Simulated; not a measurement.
# Yb2AlSi2 (P4/mbm): melt, quench and glass, part 4 of 4

Aim: pack the atoms of Yb2AlSi2 (P4/mbm) at random at 1.08 times the crystal's volume, melt them at 2400 K, quench, and relax to a glass.

DFT PBEsol, scalar-relativistic, plane waves, PAW. Earlier steps stand in the parts before.

## (14) The glass on a finer mesh

The input, input.yaml:

```yaml
crystal:
  lattice:
    - [7.4725404389, 0.0, 0.0]
    - [0.0, 7.4725404389, 0.0]
    - [0.0, 0.0, 7.4725404389]
  atoms:
    - { symbol: Al, position: [0.5461250864, 0.6276559261, 0.6176545642] }
    - { symbol: Al, position: [0.2887718675, 0.4442222082, 0.8987108524] }
    - { symbol: Al, position: [0.2614836436, 0.2207358384, 0.5955280506] }
    - { symbol: Al, position: [0.9318705181, 0.2638098812, 0.7136233125] }
    - { symbol: Si, position: [0.7918956157, 0.1443410061, 0.2277542272] }
    - { symbol: Si, position: [0.3930725836, 0.7905118403, 0.349339796] }
    - { symbol: Si, position: [1.0153479751, 0.9747447129, 0.5678688186] }
    - { symbol: Si, position: [0.5074350089, 0.0371854044, 0.1836040918] }
    - { symbol: Si, position: [0.148452332, 0.7227012566, 0.1427156905] }
    - { symbol: Si, position: [0.6099952526, 0.5683248489, -0.0497303274] }
    - { symbol: Si, position: [0.7880907721, 0.4216797967, 0.4500771464] }
    - { symbol: Si, position: [0.65093106, 0.2325305469, 0.927225396] }
    - { symbol: Yb, position: [0.8549977841, 0.8793895605, 0.889011615] }
    - { symbol: Yb, position: [0.7825294468, 0.7770148329, 0.3028025268] }
    - { symbol: Yb, position: [0.6143614171, 0.0711890974, 0.5560192244] }
    - { symbol: Yb, position: [0.4485947169, 0.4114079489, 0.2630331591] }
    - { symbol: Yb, position: [0.1579650117, 0.0942295717, 0.2280617465] }
    - { symbol: Yb, position: [0.3587657, 0.8912332941, 0.8600107327] }
    - { symbol: Yb, position: [0.9367284261, 0.4389869951, 0.0795194798] }
    - { symbol: Yb, position: [0.1124717525, 0.6082687189, 0.5361119671] }
basis:
  ecutwfc: 420
kpoints:
  mp_grid: { grid: [2, 2, 2] }
hamiltonian:
  xc: pbesol
scf:
  occupations: { method: gaussian, width: 0.05 }
output:
  forces: true
  stress: true
  eigenvalues: true
  populations: true
  dos: { projected: true, de: 0.05 }
  bader: true
  write_density: true
  write_potential: true
  elf: true
  volumetric_format: npy
```

The run is started by

```
> dft run input.yaml --threads 8 --pin off --max-ram 14336MiB --backend cpu --events-out ev --progress --plain --runs-dir out
```

The program printed:

```text
Warning: RAYON_NUM_THREADS=8 ignored (pool sized by the plan → 8); use --threads N
Yb: projections on atomic orbitals take those of the free atom [Kr 4d10] 4f14 5s2 5p6 5d0 6s2, of charge +0.00 (hamiltonian.pseudopotentials.projection_atoms); the dataset's partial waves leave at most 1.5e-4 of an orbital's norm unspanned inside its sphere
Engine: dft, aarch64-unknown-linux-gnu
Pseudopotentials: kind: paw
Pseudopotential: Al, paw, valence charge 3, recommended cutoff 420 eV (normal), Al.paw
Pseudopotential: Si, paw, valence charge 4, recommended cutoff 420 eV (normal), Si.paw
Pseudopotential: Yb, paw, valence charge 24, recommended cutoff 420 eV (normal), Yb.paw
Functional definition: PBEsol
  exchange = pbesol_x
  correlation = pbesol_c
Crystal: 20 atoms, lattice volume = 417.258 Å³
Basis set: ecut = 420 eV, 8217 PW (Γ), exchange–correlation on 100×100×100 points (8 copies of the dense FFT grid, shifted against one another)
Bands: 142, of which v1, the nominal top of the filled ones, is band 118 counted from 1 (117 counted from 0)
Symmetry: 1 space group operations
Space group: P1 (ITA 1), of the structure as read, at distance tolerance 7.5e-5 Å
k-points: 8
Non-local potential: Al, projectors of the file, l = 0: 2, l = 1: 2, l = 2: 1
Non-local potential: Si, projectors of the file, l = 0: 2, l = 1: 2, l = 2: 2
Non-local potential: Yb, projectors of the file, l = 0: 3, l = 1: 2, l = 2: 2, l = 3: 3
PAW form: soft (Blöchl's): semilocal exchange-correlation on the pseudo side does not see the compensation charge
PAW frozen core: Al, regenerated for the run's functional, and the local potential with it (the file was generated under x = pbe(κ = 0.804, μ = 0.2195149727645171), c = pbe(β = 0.06672455060314922))
PAW frozen core: Si, regenerated for the run's functional, and the local potential with it (the file was generated under x = pbe(κ = 0.804, μ = 0.2195149727645171), c = pbe(β = 0.06672455060314922))
PAW frozen core: Yb, regenerated for the run's functional, and the local potential with it (the file was generated under x = pbe(κ = 0.804, μ = 0.2195149727645171), c = pbe(β = 0.06672455060314922))
PAW one-centre angular grid: Al, 110 points (default); XC on 64 Gauss nodes
PAW one-centre angular grid: Si, 110 points (default); XC on 64 Gauss nodes
PAW one-centre angular grid: Yb, 590 points (default); XC on 64 Gauss nodes
Initial density: superposition of atomic densities (neutral atoms: chi_scale 0, normalization atom), corrected by the library's trained network
Initial wavefunctions: pseudopotential atomic-orbital guess
Functional: x = pbesol(κ = 0.804, μ = 0.12345679012345678), c = pbesol(β = 0.046)
SCF iter   1: F=—  HF=-116488.224057 eV  |F-HF|=—  |Δ(HF+E_count)|=         —  Δρ=1.26e-2  dr2=8.46e-1  ethr=1.77e-3  ⟨swp⟩=7.4  Hψ=5045  notcnv=0  defer=35
preconditioner: auto → Kerker (q_TF=auto, 2.481 Å⁻¹)  [metal: Δε(μ)=0.029 eV  Ē_g=8.570 eV  σ=0.050 eV  W_gap=0.30  n_scr=92 (ndim 8)  ℏωp=27.0 eV  f_vac=0.000  D(μ)=13.29/eV (n_scr^D=92)]
SCF iter   2: F=—  HF=-116488.150144 eV  |F-HF|=—  |Δ(HF+E_count)|=   7.39e-2  Δρ=4.65e-3  dr2=1.74e-1  ethr=3.58e-4  ⟨swp⟩=2.1  Hψ=2318  notcnv=0  defer=118
SCF iter   3: F=—  HF=-116488.125184 eV  |F-HF|=—  |Δ(HF+E_count)|=   2.50e-2  Δρ=1.50e-3  dr2=2.10e-2  ethr=7.36e-5  ⟨swp⟩=2.0  Hψ=1616  notcnv=0  defer=129
SCF iter   4: F=—  HF=-116488.123363 eV  |F-HF|=—  |Δ(HF+E_count)|=   1.82e-3  Δρ=5.15e-4  dr2=1.81e-3  ethr=8.91e-6  ⟨swp⟩=2.0  Hψ=1648  notcnv=0  defer=129
SCF iter   5: F=—  HF=-116488.123229 eV  |F-HF|=—  |Δ(HF+E_count)|=   1.34e-4  Δρ=2.67e-4  dr2=2.30e-4  ethr=7.67e-7  ⟨swp⟩=2.0  Hψ=1949  notcnv=0  defer=129
SCF iter   6: F=—  HF=-116488.123148 eV  |F-HF|=—  |Δ(HF+E_count)|=   8.11e-5  Δρ=8.44e-5  dr2=4.48e-5  ethr=9.76e-8  ⟨swp⟩=2.2  Hψ=1942  notcnv=0  defer=129
SCF iter   7: F=—  HF=-116488.122359 eV  |F-HF|=—  |Δ(HF+E_count)|=   7.89e-4  Δρ=5.51e-5  dr2=1.74e-5  ethr=1.90e-8  ⟨swp⟩=2.9  Hψ=1948  notcnv=0  defer=130
SCF iter   8: F=—  HF=-116488.122090 eV  |F-HF|=—  |Δ(HF+E_count)|=   2.69e-4  Δρ=1.91e-5  dr2=2.26e-6  ethr=7.38e-9  ⟨swp⟩=2.0  Hψ=1821  notcnv=0  defer=130
SCF iter   9: F=—  HF=-116488.122090 eV  |F-HF|=—  |Δ(HF+E_count)|=   1.12e-7  Δρ=8.72e-6  dr2=3.98e-7  ethr=9.57e-10  ⟨swp⟩=2.0  Hψ=1939  notcnv=0  defer=130
SCF iter  10: F=-116488.122090 eV  HF=-116488.122090 eV  |F-HF|=4.81e-8  |Δ(HF+E_count)|=   1.18e-7  Δρ=3.02e-6  dr2=6.42e-8  ethr=4.24e-11  ⟨swp⟩=19.2  Hψ=12837  notcnv=0
SCF 1 converged in 10 iterations: F = -116488.122090 eV  dr2 = 6.42e-8
SCF converged after 10 iterations
Free energy (F): -116488.122090 eV
Harris-Foulkes:  -116488.122090 eV  (|F-HF|=4.81e-8)
Internal energy: -116488.102092 eV  (E = F + TS)
E sigma→0 (E₀):  -116488.112091 eV
Entropy (-TS):   -0.019998 eV (-1.000 meV/atom)
Fermi energy:    11.117321 eV
--- Per-component energies (eV) ---
  E_band       = 377.413441
  E_kinetic    = 3317.665326
  E_local      = -55455.994781  (includes V_loc(G=0)·N_el)
  E_nonlocal   = 4590.993573
  E_hartree    = 24557.676649
  E_xc         = -1921.378043
  E_vxc        = -2152.493396  (∫ρ·V_xc dr)
  E_paw        = -63652.672496  (= ΣΔE_a)
  E_vpaw       = 961.899730  (= ΣTr[D̂ρ^β])
  E_aug_tail   = 0.000061  (compensation charges beyond the density's cutoff)
  E_ewald      = -27933.754975
  E_core_change = 9.362594  (= ΣΔE_core)
  E_smearing   = -0.019998  (= −TS)
  E_closure    = -0.000000  (closes the sum)
  Σ components = -116488.122090   (vs F -116488.122090, Δ=0.00e0)
--- Forces (eV/Å), atoms counted from 1 ---
  atom   1  Al     0.23806196    -0.24952113    -0.18238439
  atom   2  Al     0.14186862     0.11026796    -0.31574410
  atom   3  Al    -0.08293011     0.10479745     0.03202432
  atom   4  Al    -0.28099801     0.31537092     0.00467615
  atom   5  Si    -0.11642029     0.58180731     0.13528710
  atom   6  Si     0.16634449    -0.03221304     0.19894125
  atom   7  Si     0.09846944     0.09353783     0.07012631
  atom   8  Si     0.33939114    -0.32564370    -0.29256195
  atom   9  Si     0.22103598     0.01449983     0.11971830
  atom  10  Si     0.09495607     0.27961989     0.16095227
  atom  11  Si    -0.17091094    -0.39523773     0.02386671
  atom  12  Si    -0.36937387     0.05680327    -0.07759929
  atom  13  Yb    -0.09590207     0.03698507     0.14228349
  atom  14  Yb    -0.17291918    -0.48405519    -0.09590013
  atom  15  Yb     0.03290702     0.02964502    -0.03131203
  atom  16  Yb     0.25545150     0.23356120    -0.16807840
  atom  17  Yb    -0.34091005    -0.26798016     0.39086238
  atom  18  Yb    -0.21541508    -0.04762340     0.07033973
  atom  19  Yb     0.00207351     0.02698248    -0.15542269
  atom  20  Yb     0.25520110    -0.08161513    -0.03006263
  max |Σ_I F_I| component: 1.88e-5 eV/Å
--- Stress (GPa, compression-positive) ---
        3.014709       0.113203      -1.325194
        0.113204      -0.056410      -1.326138
       -1.325193      -1.326138      -0.647057
  P = ⅓ Tr σ = 0.7704 GPa (7.704 kbar)
--- Band table (eV; the first three rows and the last of 8) ---
  k-point 0: bands = ["-40.2537", "-40.2476", "-40.1286", "-40.1249", "-40.1178", "-40.0940", "-40.0891", "-40.0429", "-12.8267", "-12.7918", "-12.7353", "-12.6732", "-12.6543", "-12.6381", "-12.6157", "-12.5778", "-12.5608", "-12.5382", "-12.5116", "-12.4992", "-12.4697", "-12.4596", "-12.4444", "-12.4132", "-12.3971", "-12.3814", "-12.3583", "-12.3350", "-12.3076", "-12.2931", "-12.2365", "-12.2106", "0.2489", "1.9923", "2.2696", "2.6260", "3.4394", "3.9084", "4.5786", "5.2901", "5.6879", "5.9985", "6.3118", "7.0353", "7.2412", "7.3545", "7.5015", "7.6140", "7.9158", "8.1768", "8.4021", "8.5866", "8.8904", "9.0332", "9.2386", "9.3864", "9.6007", "9.7028", "9.8068", "10.1364", "10.2437", "10.2711", "10.4883", "10.5221", "10.5325", "10.5618", "10.5729", "10.5886", "10.5915", "10.5987", "10.6117", "10.6227", "10.6319", "10.6377", "10.6398", "10.6434", "10.6494", "10.6530", "10.6610", "10.6690", "10.6707", "10.6748", "10.6770", "10.6791", "10.6822", "10.6839", "10.6889", "10.6941", "10.6979", "10.7010", "10.7118", "10.7148", "10.7193", "10.7242", "10.7273", "10.7297", "10.7336", "10.7374", "10.7396", "10.7440", "10.7481", "10.7544", "10.7566", "10.7630", "10.7667", "10.7733", "10.7788", "10.7840", "10.7854", "10.7967", "10.7975", "10.8035", "10.8065", "10.8153", "10.8346", "10.8443", "10.8960", "10.9497", "11.5431", "11.7338", "11.9255", "12.0315", "12.3004", "12.4401", "12.5110", "12.5440", "12.8247", "12.8744", "12.9585", "13.2710", "13.3059", "13.3518", "13.5204", "13.6423", "13.8408", "13.9881", "14.0262", "14.1337", "14.2567", "14.3386", "14.5024", "14.5701"]
  k-point 1: bands = ["-40.2536", "-40.2476", "-40.1293", "-40.1247", "-40.1178", "-40.0940", "-40.0889", "-40.0429", "-12.8385", "-12.7509", "-12.7291", "-12.6904", "-12.6525", "-12.6378", "-12.6174", "-12.5950", "-12.5740", "-12.5333", "-12.4969", "-12.4845", "-12.4646", "-12.4577", "-12.4441", "-12.4405", "-12.4087", "-12.3952", "-12.3526", "-12.3289", "-12.3082", "-12.2838", "-12.2374", "-12.2085", "0.4434", "1.6405", "2.2182", "2.8294", "3.4522", "4.0596", "4.2361", "5.2409", "5.5557", "6.1439", "6.4714", "6.7246", "7.1101", "7.5020", "7.5953", "7.7415", "8.0570", "8.1928", "8.4740", "8.6267", "8.9071", "9.0603", "9.4150", "9.6356", "9.6468", "9.7925", "9.9669", "10.0187", "10.2815", "10.3307", "10.4490", "10.4759", "10.5240", "10.5495", "10.5780", "10.5882", "10.5939", "10.6041", "10.6102", "10.6225", "10.6272", "10.6374", "10.6419", "10.6438", "10.6490", "10.6514", "10.6571", "10.6623", "10.6667", "10.6686", "10.6763", "10.6822", "10.6876", "10.6919", "10.6962", "10.7000", "10.7012", "10.7075", "10.7138", "10.7182", "10.7189", "10.7239", "10.7290", "10.7336", "10.7366", "10.7389", "10.7416", "10.7490", "10.7537", "10.7587", "10.7625", "10.7653", "10.7665", "10.7735", "10.7748", "10.7833", "10.7871", "10.7888", "10.8035", "10.8060", "10.8138", "10.8365", "10.8522", "10.9087", "10.9528", "11.0288", "11.1988", "11.2895", "11.3871", "11.7189", "11.8179", "12.0063", "12.4166", "12.4514", "12.7996", "12.9722", "13.0194", "13.1794", "13.4242", "13.5134", "13.6456", "13.7513", "14.0077", "14.1452", "14.1688", "14.3876", "14.5492", "14.6128", "14.6628", "14.7626"]
  k-point 2: bands = ["-40.2537", "-40.2476", "-40.1272", "-40.1260", "-40.1181", "-40.0943", "-40.0889", "-40.0428", "-12.8274", "-12.7937", "-12.7221", "-12.6870", "-12.6692", "-12.6341", "-12.6128", "-12.5953", "-12.5520", "-12.5358", "-12.5044", "-12.4871", "-12.4628", "-12.4583", "-12.4377", "-12.4177", "-12.3995", "-12.3767", "-12.3425", "-12.3377", "-12.3074", "-12.2852", "-12.2718", "-12.2115", "0.4882", "1.4223", "2.6536", "2.7200", "3.4290", "3.9868", "4.4586", "4.6909", "5.6889", "6.0900", "6.4621", "6.5501", "7.0963", "7.2878", "7.6198", "7.9595", "8.0438", "8.2918", "8.4211", "8.9479", "8.9585", "9.1549", "9.3138", "9.4354", "9.5513", "9.8910", "10.1972", "10.2484", "10.4071", "10.4351", "10.4845", "10.5127", "10.5273", "10.5472", "10.5623", "10.5799", "10.5891", "10.5963", "10.6028", "10.6114", "10.6259", "10.6345", "10.6370", "10.6452", "10.6470", "10.6517", "10.6556", "10.6595", "10.6714", "10.6746", "10.6759", "10.6824", "10.6872", "10.6941", "10.6978", "10.6980", "10.6992", "10.7025", "10.7078", "10.7135", "10.7175", "10.7263", "10.7302", "10.7340", "10.7382", "10.7430", "10.7454", "10.7497", "10.7513", "10.7571", "10.7609", "10.7653", "10.7660", "10.7737", "10.7764", "10.7847", "10.7971", "10.7982", "10.8088", "10.8211", "10.8410", "10.8449", "10.8639", "10.9583", "11.0174", "11.1100", "11.3484", "11.3656", "11.5036", "11.6657", "11.8390", "11.9790", "12.0978", "12.3389", "12.5985", "12.8223", "12.8727", "12.9709", "13.2665", "13.4410", "13.7310", "13.8175", "14.0244", "14.1702", "14.2563", "14.3560", "14.5690", "14.6705", "14.7575", "14.8064"]
  k-point 7: bands = ["-40.2520", "-40.2493", "-40.1276", "-40.1261", "-40.1177", "-40.0953", "-40.0880", "-40.0428", "-12.8258", "-12.7480", "-12.7097", "-12.6825", "-12.6432", "-12.6410", "-12.6172", "-12.5956", "-12.5741", "-12.5619", "-12.5165", "-12.4965", "-12.4760", "-12.4664", "-12.4410", "-12.4244", "-12.3984", "-12.3818", "-12.3677", "-12.3342", "-12.2998", "-12.2852", "-12.2397", "-12.2073", "0.7331", "1.7441", "2.1433", "2.8428", "3.2103", "3.5829", "4.1755", "4.6508", "5.2083", "6.5050", "6.6425", "6.9050", "7.3508", "7.4813", "7.7149", "8.0916", "8.2825", "8.4389", "8.7118", "8.7911", "9.0797", "9.2079", "9.3390", "9.5141", "9.7550", "9.7950", "9.9455", "10.0456", "10.2806", "10.4284", "10.4827", "10.5153", "10.5470", "10.5601", "10.5781", "10.5849", "10.5923", "10.6081", "10.6142", "10.6184", "10.6312", "10.6330", "10.6423", "10.6446", "10.6496", "10.6545", "10.6580", "10.6653", "10.6691", "10.6761", "10.6779", "10.6819", "10.6920", "10.6933", "10.6960", "10.6970", "10.7018", "10.7069", "10.7105", "10.7162", "10.7226", "10.7272", "10.7338", "10.7344", "10.7380", "10.7448", "10.7482", "10.7504", "10.7569", "10.7596", "10.7634", "10.7651", "10.7703", "10.7769", "10.7799", "10.7808", "10.7866", "10.7889", "10.8007", "10.8114", "10.8210", "10.8252", "10.8510", "10.8742", "10.9162", "11.0751", "11.2146", "11.3243", "11.4678", "11.6943", "11.7879", "11.8910", "11.9868", "12.1710", "12.5052", "12.7369", "13.0155", "13.1892", "13.2182", "13.5685", "13.7020", "13.8099", "13.8993", "14.1088", "14.2140", "14.3717", "14.6194", "14.7430", "14.7842", "14.9623"]
--- Löwdin populations: 20 sites ---
  site symbol       q [e]
     0     Al      2.7609
     1     Al      2.7612
     2     Al      2.8618
     3     Al      2.7628
     4     Si      3.7455
     5     Si      3.7991
     6     Si      3.9534
     7     Si      3.7921
     8     Si      3.8329
     9     Si      3.9518
    10     Si      3.9415
    11     Si      3.7846
    12     Yb     24.0033
    13     Yb     24.2425
    14     Yb     24.2261
    15     Yb     24.2204
    16     Yb     24.2285
    17     Yb     24.0546
    18     Yb     24.3864
    19     Yb     24.1127
  spilling = 0.002448 (of n_electrons = 236.000000)
--- Bader charges: 20 sites ---
  site symbol  charge [e]  shift [e]
     0     Al      0.4661     0.0049
     1     Al      0.0492     0.0019
     2     Al     -0.2802     0.0026
     3     Al      0.7867     0.0022
     4     Si     -0.7953     0.0002
     5     Si     -1.0256     0.0005
     6     Si     -1.8350     0.0022
     7     Si     -0.7739     0.0009
     8     Si     -1.2624     0.0009
     9     Si     -1.4925     0.0024
    10     Si     -1.5309     0.0022
    11     Si     -0.8208     0.0024
    12     Yb      1.1188     0.0000
    13     Yb      1.0780     0.0000
    14     Yb      1.0245     0.0000
    15     Yb      1.0964     0.0000
    16     Yb      1.0170     0.0001
    17     Yb      1.0899     0.0000
    18     Yb      0.9765     0.0002
    19     Yb      1.1133     0.0000
  estimated error of the sums over rays = 8.2e-4 e
```

Run time: 38 s. Hardware: 8 threads of Arm Neoverse V1, shared host; peak memory 2.2 GiB.

Read off: volume 20.863 Å³/atom, pressure 0.77 GPa, a metal on this mesh.

Counts of states by energy window, in eV from the Fermi level:

```tsv
from	to	total	Yb 4f	Yb 5d	Si 3p	Al 3p
-7	-6	3.77	0.02	0.82	0.73	0.29
-6	-5	2.96	0.02	0.64	0.64	0.41
-5	-4	5.50	0.04	1.14	2.22	0.47
-4	-3	7.66	0.10	1.55	3.78	0.80
-3	-2	10.17	0.27	2.38	4.64	1.61
-2	-1	11.93	1.29	3.36	4.71	1.44
-1	0	117.21	107.60	3.95	2.84	1.58
0	1	12.40	1.94	5.31	2.39	1.35
1	2	10.83	0.33	5.58	2.01	1.02
```

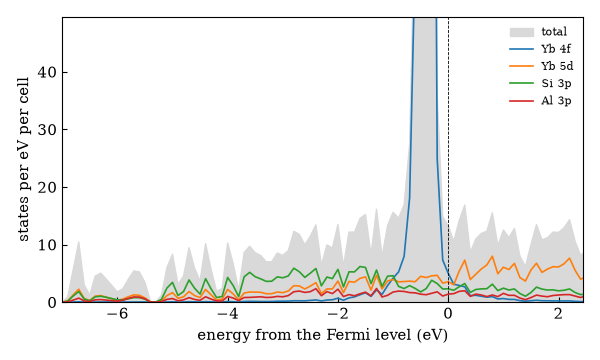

Total and projected density of states, in bins of 0.1 eV; the range shown is -7 to 2.45278 eV. The tallest peak, 477 states per eV at -0.4 eV, runs off the scale.

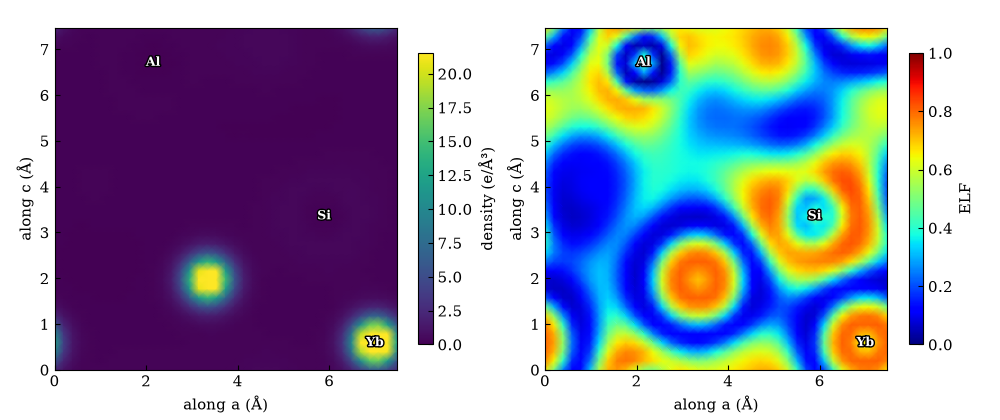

Density (left) and ELF (right) in a lattice plane of the grid's cell (edges 7.47 and 7.47 Å, at 0.439 of the third edge), which holds Al and Si and Yb. Only atoms in the plane are labelled; the density scale stops at 21.53 e/Å³. Both are smooth fields of the valence electrons: close to the nuclei they are not physical.

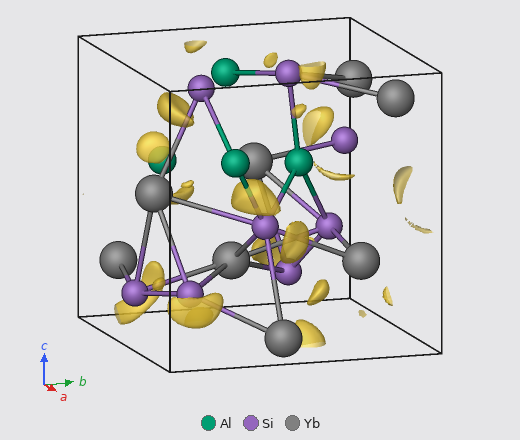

Surface of ELF = 0.83, drawn in one cell.

The highest ELF values outside the cores: 0.90 beside Si, off the lines to its neighbours, 1.0 Å from Si; 0.89 on the Si–Al line, 1.2 Å from Si; 0.88 beside Al, off the lines to its neighbours, 1.0 Å from Al.

## (15) Results

This closing draws on all 4 parts.

| quantity | value |
| --- | --- |
| liquid: length | 120 steps of 3 fs |
| liquid: temperature, first and last step | 2280 and 2427 K |
| liquid: temperature, second half | mean 2291 K, from 1334 to 3204 K |
| liquid: potential energy, second half | +250 meV/atom from this run's first step |
| quench: length | 120 steps of 3 fs |
| quench: temperature, first and last step | 2280 and 691 K |
| quench: temperature, second half | mean 1187 K, from 593 to 1985 K |
| quench: potential energy, second half | -259 meV/atom from this run's first step |
| glass over crystal | +348 meV/atom |
| volume of glass over crystal | 1.077 |
| gap on the mesh, glass and crystal | none (metal), none (metal) |

Liquid: Against a set 2400 K the second half averages 2291 K with a spread of 378 K (in equilibrium 20 atoms would scatter by about 438 K, over a far longer run). Bonds change: the first event comes at 60.0 fs (Si6–Si10 breaks). No element travels much more than 1 Å, so the liquid hasn't yet diffused. Quench: Under a schedule from 2400 to 300 K over 360 fs, the atoms average 675 K over the last tenth of the run. Such a rate, of order 10^16 K/s, is far beyond any furnace or quench, and the atoms lag the set-point. Bonds change: the first event comes at 27.0 fs (Si6–Si8 forms). The glass lies 348 meV/atom above the crystal at +7.7 % in volume. It was relaxed at the zone centre and read on a 2×2×2 mesh, where it is no exact minimum (largest force component 0.58 eV/Å), and it is one small sample. The runs last under a picosecond at the zone centre alone, so the structures keep a memory of the random packing. No Hubbard term acts on the 4f shell of Yb, so its valence, moment and levels hold for this functional alone. Spin–orbit coupling is left out.
